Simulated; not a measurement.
C2H5NSi: molecular dynamics (part 1 of 3)

C2H5NSi, SMILES [SiH3]C1=CN1, computed with RKS BLYP/def2-SVP.

The geometry comes from this level: PBE0-D4/def2-TZVP. Figures and captions count atoms from 1; the log counts them from 0 in places.

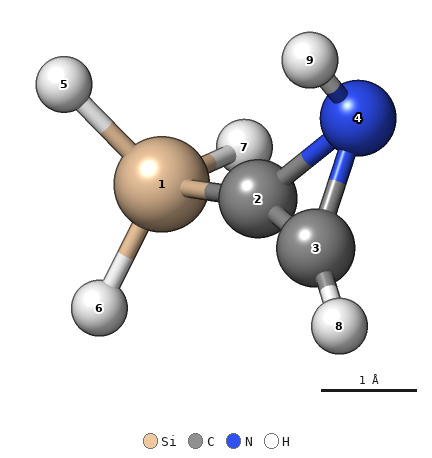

Figure 1. The input geometry (ball-and-stick view, seen at a tilt; atoms are numbered from 1 in the order of the input).

## Results in brief

| quantity | value |
| --- | --- |
| outcome | finished |
| mean temperature over the second half | 499 K |
| trajectory | 50 steps, 25 fs |
| ensemble | nvt_langevin |
| temperature in the input | 700 K |
| time step | 0.5 fs |
| potential energy (last step) | −11512.1606 eV |
| SCF solution under orbital rotations (last step) | stable |
| largest force (length of the vector) (last step) | 1.970 eV/Å |
| dipole moment (last step) | 1.67 D |
| hardware | 2 threads of Arm Neoverse V1, 23 GiB of memory available, shared host |
| wall time | 64 s (CPU time 2.1 min) |
| peak memory | 0.41 GiB |

## Notes

So short a trajectory is not equilibrated. The logged temperature at the start can lie below the typed one, since it is counted over all degrees of freedom.

## Input
```yaml
crystal:
  periodic: [false, false, false]
  atoms:
    - {symbol: Si, position_ang: [0.431831, 1.051844, -0.959372]}
    - {symbol: C, position_ang: [-0.171444, -0.162938, 0.266980]}
    - {symbol: C, position_ang: [-0.755336, -0.652594, 1.295033]}
    - {symbol: N, position_ang: [-0.399758, -1.701840, 0.349808]}
    - {symbol: H, position_ang: [1.887546, 0.847962, -1.172031]}
    - {symbol: H, position_ang: [0.183130, 2.419981, -0.441825]}
    - {symbol: H, position_ang: [-0.277919, 0.846547, -2.246842]}
    - {symbol: H, position_ang: [-1.286491, -0.567355, 2.227565]}
    - {symbol: H, position_ang: [0.476941, -2.127910, 0.663584]}
basis:
  gaussian: {orbitals: def2-SVP}
hamiltonian: {xc: {name: BLYP}}
md: {timestep: 0.5 fs, n_steps: 50, ensemble: nvt_langevin, temperature: 700, initial_velocities: maxwell_boltzmann, friction: 0.01, seed: 70}
```

Launched with:
```bash
dft run in.yaml --threads 2 --pin off --events-out ev --progress --plain --max-ram 4352MiB
```

## What the program printed
```
Functional definition: BLYP
  name "BLYP"
  cite "Becke, Phys. Rev. A 38, 3098 (1988) doi:10.1103/PhysRevA.38.3098"
  cite "Lee, Yang & Parr, Phys. Rev. B 37, 785 (1988) doi:10.1103/PhysRevB.37.785"
  parameter beta = 0.0042
  parameter a = 0.04918
  parameter b = 0.132
  parameter c = 0.2533
  parameter d = 0.349
  exchange = b88_x(beta = beta)
  correlation = lyp_c(a = a, b = b, c = c, d = d)
974 factors; their error is unknown
mean field evaluation 1: about -11505.7551 eV, gradient 5.1e1 eV
mean field evaluation 2: about -11475.2139 eV, gradient 1.1e2 eV
mean field evaluation 4: about -11511.6692 eV, gradient 1.9e1 eV
mean field evaluation 8: about -11512.5536 eV, gradient 6.8e-2 eV
mean field evaluation 16: about -11512.4812 eV, gradient 2.8e-5 eV
mean field -11512.48117518 eV, -423.0758797478 hartree, gradient 2.8e-5 eV, S^2 0.000000; 0 other end points of the search recorded, 0 dependent functions left out
the calculation of the forces begins
reference -11512.48150329 eV, -423.0758918058 hartree; 19, 19 occupied and 66, 66 virtual orbitals, 974 factors
md step     0: t =     0.00 fs  T =   622.2 K  F+E_penalty+E_count = -11512.48117518 eV  E_kin = 0.723856 eV  (27 SCF iters)
these checks for a lower state are left out or cut short: starts, cluster_reference, orbital_swaps, neighbouring_geometries, increment
974 factors; their error is unknown
mean field -11512.49042797 eV, -423.0762197817 hartree, gradient 1.4e-5 eV, S^2 0.000000; 0 other end points of the search recorded, 0 dependent functions left out
the calculation of the forces begins
reference -11512.49075669 eV, -423.0762318617 hartree; 19, 19 occupied and 66, 66 virtual orbitals, 974 factors
md step     1: t =     0.50 fs  T =   670.0 K  F+E_penalty+E_count = -11512.49042797 eV  E_kin = 0.779471 eV  (31 SCF iters)
[... from here on the SCF iterations and repeated set-up lines of each step are left out, up to the last step ...]
md step     2: t =     1.00 fs  T =   692.8 K  F+E_penalty+E_count = -11512.48496944 eV  E_kin = 0.805949 eV  (31 SCF iters)
md step     3: t =     1.50 fs  T =   649.2 K  F+E_penalty+E_count = -11512.46671953 eV  E_kin = 0.755243 eV  (32 SCF iters)
md step     4: t =     2.00 fs  T =   624.0 K  F+E_penalty+E_count = -11512.43577683 eV  E_kin = 0.725885 eV  (33 SCF iters)
md step     5: t =     2.50 fs  T =   605.0 K  F+E_penalty+E_count = -11512.39479606 eV  E_kin = 0.703787 eV  (33 SCF iters)
md step     6: t =     3.00 fs  T =   580.3 K  F+E_penalty+E_count = -11512.34852419 eV  E_kin = 0.675123 eV  (33 SCF iters)
md step     7: t =     3.50 fs  T =   576.3 K  F+E_penalty+E_count = -11512.29769731 eV  E_kin = 0.670484 eV  (33 SCF iters)
md step     8: t =     4.00 fs  T =   498.6 K  F+E_penalty+E_count = -11512.24599302 eV  E_kin = 0.579984 eV  (32 SCF iters)
md step     9: t =     4.50 fs  T =   452.7 K  F+E_penalty+E_count = -11512.19876474 eV  E_kin = 0.526672 eV  (33 SCF iters)
md step    10: t =     5.00 fs  T =   408.1 K  F+E_penalty+E_count = -11512.15765017 eV  E_kin = 0.474800 eV  (33 SCF iters)
md step    11: t =     5.50 fs  T =   416.1 K  F+E_penalty+E_count = -11512.12540998 eV  E_kin = 0.484019 eV  (33 SCF iters)
md step    12: t =     6.00 fs  T =   383.7 K  F+E_penalty+E_count = -11512.10281670 eV  E_kin = 0.446397 eV  (33 SCF iters)
md step    13: t =     6.50 fs  T =   377.4 K  F+E_penalty+E_count = -11512.08794281 eV  E_kin = 0.439008 eV  (32 SCF iters)
md step    14: t =     7.00 fs  T =   359.1 K  F+E_penalty+E_count = -11512.08030251 eV  E_kin = 0.417784 eV  (33 SCF iters)
md step    15: t =     7.50 fs  T =   363.9 K  F+E_penalty+E_count = -11512.07819614 eV  E_kin = 0.423398 eV  (33 SCF iters)
md step    16: t =     8.00 fs  T =   395.9 K  F+E_penalty+E_count = -11512.07877181 eV  E_kin = 0.460509 eV  (50 SCF iters)
md step    17: t =     8.50 fs  T =   434.1 K  F+E_penalty+E_count = -11512.08280807 eV  E_kin = 0.504983 eV  (33 SCF iters)
md step    18: t =     9.00 fs  T =   467.6 K  F+E_penalty+E_count = -11512.08846439 eV  E_kin = 0.544023 eV  (33 SCF iters)
md step    19: t =     9.50 fs  T =   454.5 K  F+E_penalty+E_count = -11512.08803504 eV  E_kin = 0.528742 eV  (33 SCF iters)
md step    20: t =    10.00 fs  T =   412.1 K  F+E_penalty+E_count = -11512.07566486 eV  E_kin = 0.479469 eV  (33 SCF iters)
md step    21: t =    10.50 fs  T =   405.8 K  F+E_penalty+E_count = -11512.05708053 eV  E_kin = 0.472056 eV  (32 SCF iters)
md step    22: t =    11.00 fs  T =   430.5 K  F+E_penalty+E_count = -11512.03448908 eV  E_kin = 0.500816 eV  (33 SCF iters)
md step    23: t =    11.50 fs  T =   382.3 K  F+E_penalty+E_count = -11512.00768559 eV  E_kin = 0.444763 eV  (33 SCF iters)
md step    24: t =    12.00 fs  T =   336.6 K  F+E_penalty+E_count = -11511.98317756 eV  E_kin = 0.391630 eV  (33 SCF iters)
md step    25: t =    12.50 fs  T =   311.5 K  F+E_penalty+E_count = -11511.96712692 eV  E_kin = 0.362424 eV  (33 SCF iters)
md step    26: t =    13.00 fs  T =   335.7 K  F+E_penalty+E_count = -11511.96327600 eV  E_kin = 0.390578 eV  (32 SCF iters)
md step    27: t =    13.50 fs  T =   336.3 K  F+E_penalty+E_count = -11511.97422259 eV  E_kin = 0.391258 eV  (33 SCF iters)
md step    28: t =    14.00 fs  T =   372.5 K  F+E_penalty+E_count = -11511.99959561 eV  E_kin = 0.433370 eV  (33 SCF iters)
md step    29: t =    14.50 fs  T =   410.1 K  F+E_penalty+E_count = -11512.03381449 eV  E_kin = 0.477125 eV  (32 SCF iters)
md step    30: t =    15.00 fs  T =   479.3 K  F+E_penalty+E_count = -11512.07399710 eV  E_kin = 0.557561 eV  (32 SCF iters)
md step    31: t =    15.50 fs  T =   527.0 K  F+E_penalty+E_count = -11512.11723005 eV  E_kin = 0.613114 eV  (31 SCF iters)
md step    32: t =    16.00 fs  T =   584.9 K  F+E_penalty+E_count = -11512.15565287 eV  E_kin = 0.680434 eV  (33 SCF iters)
md step    33: t =    16.50 fs  T =   574.2 K  F+E_penalty+E_count = -11512.17954755 eV  E_kin = 0.667953 eV  (33 SCF iters)
md step    34: t =    17.00 fs  T =   598.3 K  F+E_penalty+E_count = -11512.18891075 eV  E_kin = 0.695987 eV  (33 SCF iters)
md step    35: t =    17.50 fs  T =   609.7 K  F+E_penalty+E_count = -11512.18954370 eV  E_kin = 0.709293 eV  (33 SCF iters)
md step    36: t =    18.00 fs  T =   569.6 K  F+E_penalty+E_count = -11512.18530103 eV  E_kin = 0.662697 eV  (32 SCF iters)
md step    37: t =    18.50 fs  T =   578.8 K  F+E_penalty+E_count = -11512.17949580 eV  E_kin = 0.673357 eV  (32 SCF iters)
md step    38: t =    19.00 fs  T =   571.3 K  F+E_penalty+E_count = -11512.17029350 eV  E_kin = 0.664661 eV  (33 SCF iters)
md step    39: t =    19.50 fs  T =   557.4 K  F+E_penalty+E_count = -11512.15766261 eV  E_kin = 0.648429 eV  (33 SCF iters)
md step    40: t =    20.00 fs  T =   526.1 K  F+E_penalty+E_count = -11512.14531619 eV  E_kin = 0.612078 eV  (33 SCF iters)
md step    41: t =    20.50 fs  T =   533.5 K  F+E_penalty+E_count = -11512.13644618 eV  E_kin = 0.620668 eV  (33 SCF iters)
md step    42: t =    21.00 fs  T =   538.4 K  F+E_penalty+E_count = -11512.12931081 eV  E_kin = 0.626341 eV  (33 SCF iters)
md step    43: t =    21.50 fs  T =   489.5 K  F+E_penalty+E_count = -11512.12576936 eV  E_kin = 0.569457 eV  (32 SCF iters)
md step    44: t =    22.00 fs  T =   462.8 K  F+E_penalty+E_count = -11512.12862407 eV  E_kin = 0.538367 eV  (33 SCF iters)
md step    45: t =    22.50 fs  T =   472.6 K  F+E_penalty+E_count = -11512.13476583 eV  E_kin = 0.549740 eV  (32 SCF iters)
md step    46: t =    23.00 fs  T =   499.7 K  F+E_penalty+E_count = -11512.14134537 eV  E_kin = 0.581287 eV  (33 SCF iters)
md step    47: t =    23.50 fs  T =   535.0 K  F+E_penalty+E_count = -11512.14724740 eV  E_kin = 0.622440 eV  (31 SCF iters)
md step    48: t =    24.00 fs  T =   481.4 K  F+E_penalty+E_count = -11512.15044341 eV  E_kin = 0.560067 eV  (32 SCF iters)
md step    49: t =    24.50 fs  T =   502.4 K  F+E_penalty+E_count = -11512.15443923 eV  E_kin = 0.584497 eV  (32 SCF iters)
these checks for a lower state are left out or cut short: starts, cluster_reference, orbital_swaps, neighbouring_geometries, increment
974 factors; their error is unknown
mean field -11512.16025507 eV, -423.0640861513 hartree, gradient 1.5e-5 eV, S^2 0.000000; 0 other end points of the search recorded, 0 dependent functions left out
the calculation of the forces begins
reference -11512.16058404 eV, -423.0640982409 hartree; 19, 19 occupied and 66, 66 virtual orbitals, 974 factors
974 factors; their error is unknown
mean field evaluation 416: about -11512.1603 eV, gradient 3.9e-5 eV
mean field -11512.16025507 eV, -423.0640861513 hartree, gradient 3.9e-5 eV, S^2 0.000000; 1 other end points of the search recorded, 0 dependent functions left out
the calculation of the forces begins
reference -11512.16058404 eV, -423.0640982409 hartree; 19, 19 occupied and 66, 66 virtual orbitals, 974 factors
md step    50: t =    25.00 fs  T =   515.0 K  F+E_penalty+E_count = -11512.16025507 eV  E_kin = 0.599096 eV  (31 SCF iters)
```

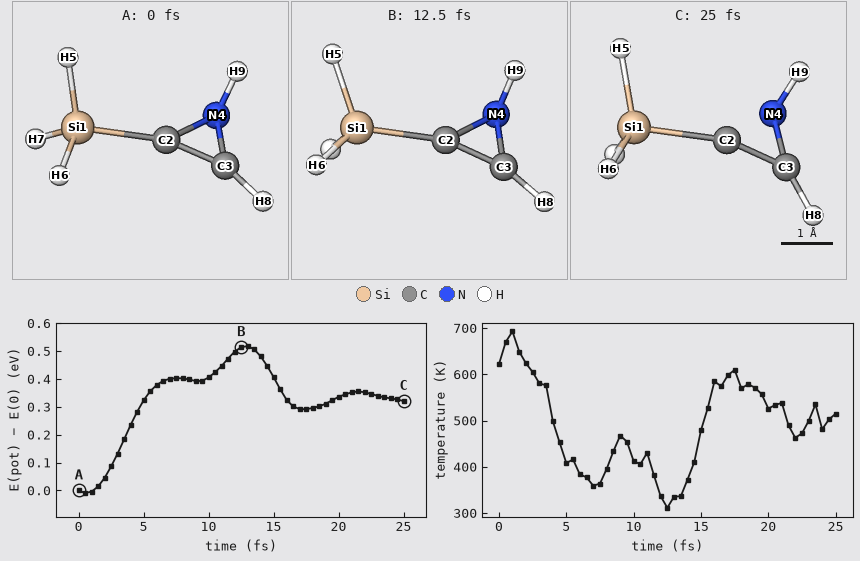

Figure 2. Frames of the molecular dynamics (ball-and-stick, seen at a tilt) above the curves, on which the letters mark them. The trajectory kept here has 51 frames over 25 fs. The temperature starts at 622 K, ranges from 312 to 693 K and averages 499 K over the second half. The potential energy ends 0.321 eV above its first value. After an unweighted best fit of the last frame on the first, the root-mean-square displacement is 0.26 Å, and H7 has moved furthest (0.46 Å).

```
Total energy: -11512.16058404 eV, -423.0640982409 hartree
Atom 0 at     0.420162     1.172563    -0.903147 Å, force     0.888468    -0.504174     0.775552 eV/Å
Atom 1 at    -0.049243    -0.081224     0.415842 Å, force    -0.168333    -1.080738     0.631664 eV/Å
Atom 2 at    -0.744193    -0.820477     1.271599 Å, force     0.485365     1.237493    -1.454559 eV/Å
Atom 3 at    -0.257881    -1.737502     0.177038 Å, force    -0.191488     0.759961     0.950502 eV/Å
Atom 4 at     1.864988     0.784372    -1.451873 Å, force    -1.183206     0.574817     0.434993 eV/Å
Atom 5 at     0.291271     2.617438    -0.348465 Å, force     0.175979    -0.752490    -0.449845 eV/Å
Atom 6 at    -0.633752     0.779793    -1.853513 Å, force    -0.183976     0.303189    -0.706605 eV/Å
Atom 7 at    -1.549426    -0.674938     2.018663 Å, force     0.269403    -0.621105    -0.022317 eV/Å
Atom 8 at     0.603386    -2.173884     0.582268 Å, force    -0.092211     0.083049    -0.159386 eV/Å
Dipole moment:     0.097090     0.273817     0.190033 e Å
```

## Trajectory as extended XYZ (Å, eV, eV/Å), 51 frames, from step=0 to step=50
```
9
Properties=species:S:1:pos:R:3:forces:R:3 step=0 time_fs=0.0 energy=-11512.48118 temperature=622.2
Si    0.4318    1.0518   -0.9594    0.0204   0.1058  -0.0719
C    -0.1714   -0.1629    0.2670    0.7049   1.0329  -0.9663
C    -0.7553   -0.6526    1.2950   -0.5042  -0.3024   1.0464
N    -0.3998   -1.7018    0.3498   -0.6830  -0.8423  -0.5813
H     1.8875    0.8480   -1.1720    0.2703  -0.0214  -0.0665
H     0.1831    2.4200   -0.4418   -0.0290   0.2768   0.0620
H    -0.2779    0.8465   -2.2468   -0.1099  -0.0113  -0.2767
H    -1.2865   -0.5674    2.2276   -0.3301   0.0499   0.5807
H     0.4769   -2.1279    0.6636    0.6607  -0.2881   0.2736
9
Properties=species:S:1:pos:R:3:forces:R:3 step=1 time_fs=0.5 energy=-11512.49043 temperature=670.0
Si    0.4323    1.0530   -0.9564   -0.2505   0.4776  -0.2355
C    -0.1679   -0.1624    0.2647    0.4914   0.8945  -0.5571
C    -0.7561   -0.6568    1.2945   -0.3247  -0.1734   0.7051
N    -0.4014   -1.7035    0.3482   -0.4867  -0.8732  -0.5401
H     1.8772    0.8524   -1.1914    0.4028  -0.0502  -0.0672
H     0.1854    2.4525   -0.4627    0.0284  -0.0812   0.0091
H    -0.2986    0.8469   -2.2432   -0.0232  -0.0012  -0.1424
H    -1.2836   -0.5840    2.2284   -0.3596   0.0813   0.6266
H     0.4798   -2.1251    0.6675    0.5219  -0.2742   0.2015
9
Properties=species:S:1:pos:R:3:forces:R:3 step=2 time_fs=1.0 energy=-11512.48497 temperature=692.8
Si    0.4326    1.0540   -0.9534   -0.5154   0.8118  -0.4390
C    -0.1646   -0.1620    0.2623    0.2798   0.7529  -0.1517
C    -0.7569   -0.6610    1.2941   -0.1730  -0.0439   0.4110
N    -0.4029   -1.7053    0.3462   -0.2460  -0.9128  -0.4729
H     1.8667    0.8573   -1.2136    0.5242  -0.0799  -0.0663
H     0.1881    2.4840   -0.4848    0.0763  -0.4017  -0.0195
H    -0.3209    0.8458   -2.2401    0.0738   0.0138   0.0050
H    -1.2810   -0.6010    2.2309   -0.3607   0.1084   0.6223
H     0.4844   -2.1215    0.6720    0.3410  -0.2487   0.1110
9
Properties=species:S:1:pos:R:3:forces:R:3 step=3 time_fs=1.5 energy=-11512.46672 temperature=649.2
Si    0.4330    1.0549   -0.9503   -0.7534   1.1036  -0.6645
C    -0.1612   -0.1613    0.2602    0.0573   0.5929   0.2648
C    -0.7578   -0.6650    1.2944   -0.0496   0.0816   0.1690
N    -0.4044   -1.7070    0.3438    0.0169  -0.9400  -0.3835
H     1.8573    0.8613   -1.2353    0.6210  -0.1064  -0.0680
H     0.1916    2.5135   -0.5074    0.1146  -0.6789  -0.0270
H    -0.3446    0.8437   -2.2367    0.1791   0.0319   0.1533
H    -1.2802   -0.6176    2.2354   -0.3199   0.1313   0.5436
H     0.4903   -2.1178    0.6760    0.1340  -0.2160   0.0121
9
Properties=species:S:1:pos:R:3:forces:R:3 step=4 time_fs=2.0 energy=-11512.43578 temperature=624.0
Si    0.4334    1.0559   -0.9472   -0.9337   1.3677  -0.8945
C    -0.1575   -0.1604    0.2582   -0.1660   0.4200   0.6787
C    -0.7583   -0.6686    1.2950    0.0680   0.1951  -0.0607
N    -0.4057   -1.7088    0.3413    0.2801  -0.9535  -0.2865
H     1.8498    0.8646   -1.2566    0.6767  -0.1259  -0.0635
H     0.1948    2.5418   -0.5304    0.1474  -0.9274  -0.0202
H    -0.3666    0.8411   -2.2330    0.2758   0.0487   0.2838
H    -1.2804   -0.6337    2.2400   -0.2684   0.1547   0.4484
H     0.4969   -2.1146    0.6790   -0.0797  -0.1795  -0.0855
9
Properties=species:S:1:pos:R:3:forces:R:3 step=5 time_fs=2.5 energy=-11512.39480 temperature=605.0
Si    0.4339    1.0569   -0.9440   -1.0516   1.6047  -1.1275
C    -0.1539   -0.1591    0.2560   -0.3786   0.2317   1.0810
C    -0.7586   -0.6718    1.2955    0.1862   0.2899  -0.2941
N    -0.4067   -1.7108    0.3386    0.5144  -0.9410  -0.1875
H     1.8433    0.8670   -1.2786    0.7019  -0.1411  -0.0510
H     0.1987    2.5685   -0.5556    0.1726  -1.1388   0.0064
H    -0.3861    0.8388   -2.2283    0.3520   0.0601   0.3824
H    -1.2812   -0.6482    2.2434   -0.2229   0.1776   0.3658
H     0.5030   -2.1128    0.6815   -0.2741  -0.1432  -0.1754
```
